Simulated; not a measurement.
# Run report: AgI, phonon calculation

System: AgI (2 atoms in the cell).
Method: DFT, PBEsol, PAW with the program's default frozen-core files, scalar-relativistic; harmonic phonons by finite displacements, no spin polarisation.

The structure derives from an entry of the Crystallography Open Database. It belongs to a series of runs on one base structure; here: zone-centre phonons by PAW. Figures and captions count atoms from 1; the log counts them from 0 in places.

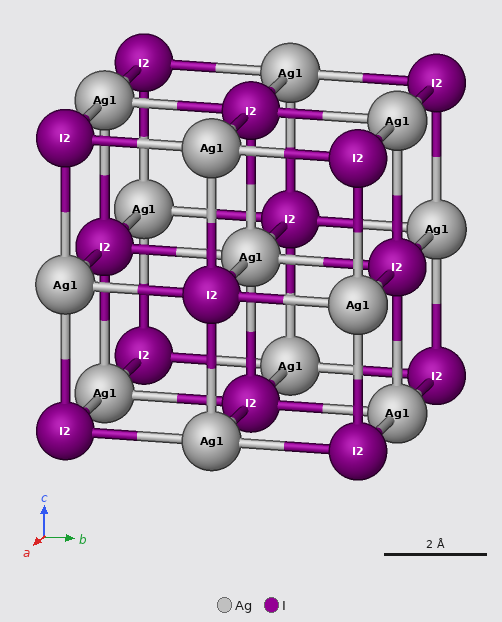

*The input geometry (ball-and-stick view of the cell 4 times as large as that of the calculation, set on its symmetry axes, seen slightly off an axis; atoms are numbered from 1 in the order of the input).*

### Results in brief

```json
{"quantity": "outcome", "value": "converged"}
{"quantity": "space group (tolerance 0.01 Å)", "value": "Fm-3m (225)"}
{"quantity": "electrons treated", "value": "36"}
{"quantity": "free energy", "value": "−14954.8204 eV"}
{"quantity": "Fermi energy", "value": "10.299 eV"}
{"quantity": "gap on the k-point mesh", "value": "0.38 eV"}
{"quantity": "largest force (length of the vector)", "value": "under 0.001 eV/Å"}
{"quantity": "hardware", "value": "1 thread of Intel Xeon (Granite Rapids), 64 GiB of memory available, shared host"}
{"quantity": "wall time", "value": "16 s"}
{"quantity": "peak memory", "value": "0.55 GiB"}
```

### The input
```yaml
crystal:
  lattice:
    - [2.99259828379, 2.99259828379, 0.0]
    - [-2.99259828379, 2.99259828379, 0.0]
    - [0.0, 2.99259828379, 2.99259828379]
  atoms:
    - { symbol: Ag, position: [0.5, 0.5, 0.0] }
    - { symbol: I, position: [0.0, 0.0, 0.0] }
kpoints:
  mp_grid: { grid: [12, 12, 12] }
scf:
  occupations: { method: fixed }
hamiltonian:
  xc: pbesol
  pseudopotentials: { kind: paw }
phonons:
  supercell: [1, 1, 1]
```

Launch command:
```bash
dft run input.yaml --threads 1 --pin off --max-ram 3072MiB --backend cpu --events-out ev --progress --plain --runs-dir out
```

### What the program printed
```
Engine: dft, x86_64-unknown-linux-gnu
Pseudopotentials: kind: paw
Pseudopotential: Ag, paw, valence charge 19, recommended cutoff 420 eV (normal), Ag.paw
Pseudopotential: I, paw, valence charge 17, recommended cutoff 420 eV (normal), I.paw
Functional definition: PBEsol
  exchange = pbesol_x
  correlation = pbesol_c
Crystal: 2 atoms, lattice volume = 53.601 Å³
Basis set: ecut = 420 eV, 1067 PW (Γ), exchange–correlation on 60×60×60 points (8 copies of the dense FFT grid, shifted against one another)
Bands: 22, of which v1, the nominal top of the filled ones, is band 18 counted from 1 (17 counted from 0)
Symmetry: 48 space group operations
k-points: 72 of 1728
Non-local potential: Ag, projectors of the file, l = 0: 3, l = 1: 2, l = 2: 2, l = 3: 1
Non-local potential: I, projectors of the file, l = 0: 2, l = 1: 2, l = 2: 2, l = 3: 2
PAW form: soft (Blöchl's): semilocal exchange-correlation on the pseudo side does not see the compensation charge
PAW frozen core: Ag, regenerated for the run's functional, and the local potential with it (the file was generated under x = pbe(κ = 0.804, μ = 0.2195149727645171), c = pbe(β = 0.06672455060314922))
PAW frozen core: I, regenerated for the run's functional, and the local potential with it (the file was generated under x = pbe(κ = 0.804, μ = 0.2195149727645171), c = pbe(β = 0.06672455060314922))
PAW one-centre angular grid: Ag, 590 points (default); XC on 64 Gauss nodes
PAW one-centre angular grid: I, 590 points (default); XC on 64 Gauss nodes
Initial density: superposition of atomic densities (neutral atoms: chi_scale 0, normalization atom), corrected by the library's trained network
Initial wavefunctions: pseudopotential atomic-orbital guess
Functional: x = pbesol(κ = 0.804, μ = 0.12345679012345678), c = pbesol(β = 0.046)
SCF iter   1: F=—  HF=-14954.826376 eV  |F-HF|=—  |Δ(HF+E_count)|=         —  Δρ=5.59e-3  dr2=1.71e-2  ethr=1.77e-3  ⟨swp⟩=4.9  Hψ=6188  notcnv=0  defer=140
preconditioner: auto → none  [insulator: Δε(μ)=0.318 eV  Ē_g=9.758 eV  n_scr=14 (ndim 8)  ℏωp=21.5 eV  f_vac=0.034  ε∞_Penn≈5.9]
SCF iter   2: F=—  HF=-14954.820877 eV  |F-HF|=—  |Δ(HF+E_count)|=   5.50e-3  Δρ=2.34e-3  dr2=2.16e-3  ethr=4.74e-5  ⟨swp⟩=2.7  Hψ=3697  notcnv=0  defer=139
SCF iter   3: F=—  HF=-14954.820362 eV  |F-HF|=—  |Δ(HF+E_count)|=   5.15e-4  Δρ=7.99e-4  dr2=2.56e-4  ethr=6.01e-6  ⟨swp⟩=2.7  Hψ=3007  notcnv=0  defer=140
SCF iter   4: F=—  HF=-14954.820344 eV  |F-HF|=—  |Δ(HF+E_count)|=   1.81e-5  Δρ=3.36e-4  dr2=2.94e-5  ethr=7.10e-7  ⟨swp⟩=2.0  Hψ=1961  notcnv=0  defer=139
SCF iter   5: F=—  HF=-14954.820352 eV  |F-HF|=—  |Δ(HF+E_count)|=   7.92e-6  Δρ=3.94e-5  dr2=4.33e-7  ethr=8.18e-8  ⟨swp⟩=2.4  Hψ=2371  notcnv=0  defer=139
SCF iter   6: F=—  HF=-14954.820355 eV  |F-HF|=—  |Δ(HF+E_count)|=   2.69e-6  Δρ=4.71e-6  dr2=8.86e-9  ethr=1.20e-9  ⟨swp⟩=2.0  Hψ=2163  notcnv=0  defer=139
SCF iter   7: F=—  HF=-14954.820355 eV  |F-HF|=—  |Δ(HF+E_count)|=   1.22e-9  Δρ=6.05e-7  dr2=3.28e-10  ethr=2.46e-11  ⟨swp⟩=2.0  Hψ=2268  notcnv=0  defer=139
SCF iter   8: F=-14954.820355 eV  HF=-14954.820355 eV  |F-HF|=7.28e-12  |Δ(HF+E_count)|=  1.82e-11  Δρ=7.92e-8  dr2=3.15e-12  ethr=1.00e-12  ⟨swp⟩=8.3  Hψ=8476  notcnv=0
SCF 1 converged in 8 iterations: F = -14954.820355 eV  dr2 = 3.15e-12
  greatest PAW one-centre occupation: 1.001 electrons in one spin orbital (limit 2), on the Ag atom at site 0 (counted from 0), in its partial waves of l = 0
Symmetry: 8 space group operations
k-points: 163 of 1728 (time reversal used)
Initial density: handed on by an earlier stage of this run
Initial wavefunctions: those handed on with the density
iter 1 solved again at ethr=3.72e-8 eV; its pass at ethr=3.10e-3 eV (dr2=1.34e-5 eV) is discarded
SCF iter   1: F=—  HF=-14954.820351 eV  |F-HF|=—  |Δ(HF+E_count)|=         —  Δρ=1.24e-4  dr2=7.83e-6  ethr=3.72e-8  ⟨swp⟩=3.0  Hψ=17121  notcnv=0  defer=316
preconditioner: auto → none  [insulator: Δε(μ)=0.382 eV  Ē_g=9.811 eV  n_scr=14 (ndim 8)  ℏωp=21.5 eV  f_vac=0.032  ε∞_Penn≈5.8]
SCF iter   2: F=—  HF=-14954.820352 eV  |F-HF|=—  |Δ(HF+E_count)|=   7.84e-8  Δρ=3.92e-5  dr2=2.92e-7  ethr=2.17e-8  ⟨swp⟩=2.0  Hψ=5868  notcnv=0  defer=246
SCF iter   3: F=—  HF=-14954.820351 eV  |F-HF|=—  |Δ(HF+E_count)|=   8.09e-8  Δρ=1.96e-5  dr2=4.87e-8  ethr=8.11e-10  ⟨swp⟩=2.1  Hψ=5739  notcnv=0  defer=196
SCF iter   4: F=—  HF=-14954.820351 eV  |F-HF|=—  |Δ(HF+E_count)|=   1.69e-8  Δρ=4.20e-6  dr2=5.15e-9  ethr=1.35e-10  ⟨swp⟩=2.6  Hψ=5867  notcnv=0  defer=195
SCF iter   5: F=—  HF=-14954.820351 eV  |F-HF|=—  |Δ(HF+E_count)|=  2.73e-10  Δρ=7.38e-7  dr2=1.03e-10  ethr=1.43e-11  ⟨swp⟩=2.0  Hψ=5003  notcnv=0  defer=195
SCF iter   6: F=-14954.820351 eV  HF=-14954.820351 eV  |F-HF|=7.28e-12  |Δ(HF+E_count)|=  1.82e-12  Δρ=8.74e-8  dr2=3.11e-12  ethr=1.00e-12  ⟨swp⟩=5.9  Hψ=15012  notcnv=0
SCF 2 converged in 6 iterations: F = -14954.820351 eV  dr2 = 3.11e-12
iter 1 solved again at ethr=1.32e-7 eV; its pass at ethr=3.10e-3 eV (dr2=4.74e-5 eV) is discarded
SCF iter   1: F=—  HF=-14954.820352 eV  |F-HF|=—  |Δ(HF+E_count)|=         —  Δρ=1.31e-4  dr2=9.87e-6  ethr=1.32e-7  ⟨swp⟩=3.0  Hψ=17605  notcnv=0  defer=303
SCF iter   2: F=—  HF=-14954.820352 eV  |F-HF|=—  |Δ(HF+E_count)|=   9.76e-8  Δρ=3.65e-5  dr2=2.09e-7  ethr=2.74e-8  ⟨swp⟩=2.0  Hψ=5239  notcnv=0  defer=196
SCF iter   3: F=—  HF=-14954.820351 eV  |F-HF|=—  |Δ(HF+E_count)|=   7.09e-7  Δρ=1.93e-5  dr2=3.17e-8  ethr=5.81e-10  ⟨swp⟩=2.1  Hψ=5908  notcnv=0  defer=191
SCF iter   4: F=—  HF=-14954.820351 eV  |F-HF|=—  |Δ(HF+E_count)|=   2.22e-8  Δρ=4.10e-6  dr2=5.91e-9  ethr=8.80e-11  ⟨swp⟩=2.4  Hψ=6253  notcnv=0  defer=191
SCF iter   5: F=—  HF=-14954.820351 eV  |F-HF|=—  |Δ(HF+E_count)|=   1.61e-9  Δρ=3.86e-7  dr2=5.59e-11  ethr=1.64e-11  ⟨swp⟩=2.0  Hψ=5867  notcnv=0  defer=191
SCF iter   6: F=—  HF=-14954.820351 eV  |F-HF|=—  |Δ(HF+E_count)|=  1.09e-11  Δρ=1.93e-7  dr2=1.68e-11  ethr=1.00e-12  ⟨swp⟩=6.0  Hψ=16942  notcnv=0
SCF iter   7: F=-14954.820351 eV  HF=-14954.820351 eV  |F-HF|=1.82e-12  |Δ(HF+E_count)|=  7.28e-12  Δρ=6.74e-8  dr2=1.97e-12  ethr=1.00e-12  ⟨swp⟩=5.0  Hψ=14452  notcnv=0
SCF 3 converged in 7 iterations: F = -14954.820351 eV  dr2 = 1.97e-12
SCF converged after 8 iterations
Free energy (F): -14954.820355 eV
Harris-Foulkes:  -14954.820355 eV  (|F-HF|=7.28e-12)
Internal energy: -14954.820355 eV  (E = F + TS)
E sigma→0 (E₀):  -14954.820355 eV
Fermi energy:    10.298968 eV
--- Per-component energies (eV) ---
  E_band       = -662.588210
  E_kinetic    = 717.706246
  E_local      = -4525.978286  (includes V_loc(G=0)·N_el)
  E_nonlocal   = -3.355813
  E_hartree    = 2171.144317
  E_xc         = -309.539975
  E_vxc        = -361.062846  (∫ρ·V_xc dr)
  E_paw        = -8573.753302  (= ΣΔE_a)
  E_vpaw       = -832.186464  (= ΣTr[D̂ρ^β])
  E_aug_tail   = 0.000342  (compensation charges beyond the density's cutoff)
  E_ewald      = -4431.778764
  E_core_change = 0.734881  (= ΣΔE_core)
  E_smearing   = -0.000000  (= −TS)
  E_closure    = 0.000000  (closes the sum)
  Σ components = -14954.820355   (vs F -14954.820355, Δ=0.00e0)
--- Forces (eV/Å), atoms counted from 1 ---
  atom   1  Ag    -0.00000000    -0.00000000    -0.00000000
  atom   2  I     -0.00000000     0.00000000     0.00000000
  max |Σ_I F_I| component: 5.17e-29 eV/Å
--- Band table (eV; the first three rows and the last of 72) ---
  k-point 0: bands = ["-80.4523", "-43.9946", "-43.9946", "-43.9946", "-34.6803", "-34.6803", "-34.6785", "-34.6785", "-34.6785", "-3.1267", "6.7643", "6.7643", "6.8123", "6.8123", "6.8123", "8.7601", "8.7601", "8.7601", "11.2374", "18.3810", "18.3810", "18.3810"]
  k-point 1: bands = ["-80.4523", "-43.9946", "-43.9946", "-43.9946", "-34.6803", "-34.6803", "-34.6785", "-34.6784", "-34.6784", "-3.0725", "6.5137", "6.7734", "6.7952", "6.7952", "6.7962", "8.5864", "8.7305", "8.7305", "11.9116", "17.6731", "18.1289", "18.1885"]
  k-point 2: bands = ["-80.4523", "-43.9948", "-43.9947", "-43.9947", "-34.6802", "-34.6802", "-34.6785", "-34.6782", "-34.6782", "-2.9248", "5.9808", "6.7521", "6.7668", "6.7668", "6.7984", "8.4100", "8.6185", "8.6185", "13.1634", "16.2742", "16.9063", "18.1043"]
  k-point 71: bands = ["-80.4523", "-43.9952", "-43.9952", "-43.9950", "-34.6803", "-34.6799", "-34.6781", "-34.6781", "-34.6776", "-2.3018", "5.7631", "6.0497", "6.0497", "7.1656", "7.2787", "7.4568", "7.4568", "8.0720", "13.4296", "16.1236", "17.1688", "17.1688"]
--- Phonons: 2 displaced members + reference (amplitude 0.0025 Å, Σ member SCF iterations 13) ---
  symmetry images taken by strict's conditions (phonons.symmetry_images: auto; settled by no image being taken that strict refuses)
  ASR residual: 2.439e-4 → 0.000e0 eV/Å²; symmetrization residual: 1.224e-4 eV/Å²
  largest component of a force at the reference: 5.5e-29 eV/Å
  ASR residual per site (eV/Å²): 1.17e-4 2.44e-4
  Γ frequencies (cm⁻¹): 0.00 0.00 0.00 67.10 67.10 67.10
  density of states and harmonic sums: on the 18×18×21 q-mesh, interpolated from the force constants of a 1×1×1 supercell (no non-analytic term)
  largest difference from the sums on the solved wave vectors: F 8.15e-1 eV, S 1.07e-3 and C_V 2.58e-4 eV/K
  zero-point energy: 0.017190 eV/cell   skipped modes (ω ≤ 0): 3   left out of the sums: 7.35e-5 of the cell's modes: C_V's classical limit lies that fraction below 3 k_B per atom; for a crystal, a wire or a layer, F and S can be off by more, and a phonons.interpolated_qmesh denser along its periods is the remedy for the sampling
```
